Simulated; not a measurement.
# Infrared lines of SiO₂

SiO₂ (space group P4₂/mnm, No. 136); a = 4.155 Å and c = 2.661 Å. The modes were computed with LDA by linear response (a plane-wave cutoff of 420 eV and 8 × 8 × 8 k-points), at the computed lattice constants. Each line is drawn with a width of 8 cm⁻¹, chosen for the plot; the lines are those of transverse modes, and the longitudinal ones of polar modes lie higher.

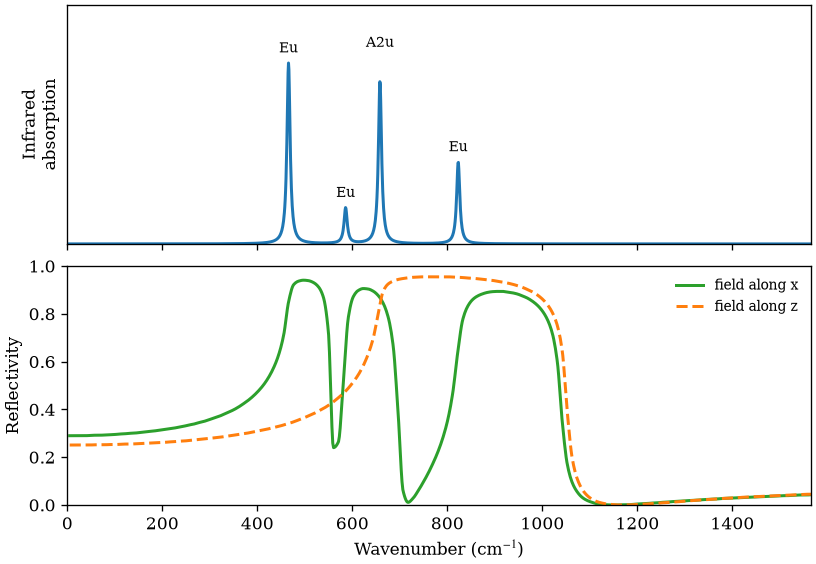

Of the 18 modes at the zone centre three are acoustic. The other 15 lie at 11 frequencies. In the infrared spectrum the Eu mode at 465.6 cm⁻¹ is the strongest. With the field along x more than 80 % of the light is reflected from about 460 to 545 cm⁻¹, from about 595 to 675 cm⁻¹ and from about 835 to 1005 cm⁻¹: reststrahlen bands. The reflectivity treats each mode as an oscillator whose damping is assumed to be 2 % of its frequency.

The run (DFPT phonons, LDA, SiO2, 6 atoms, k-mesh 8×8×8, cutoff 420 eV) took 33 s on 8 threads of Arm Neoverse V2, shared host.
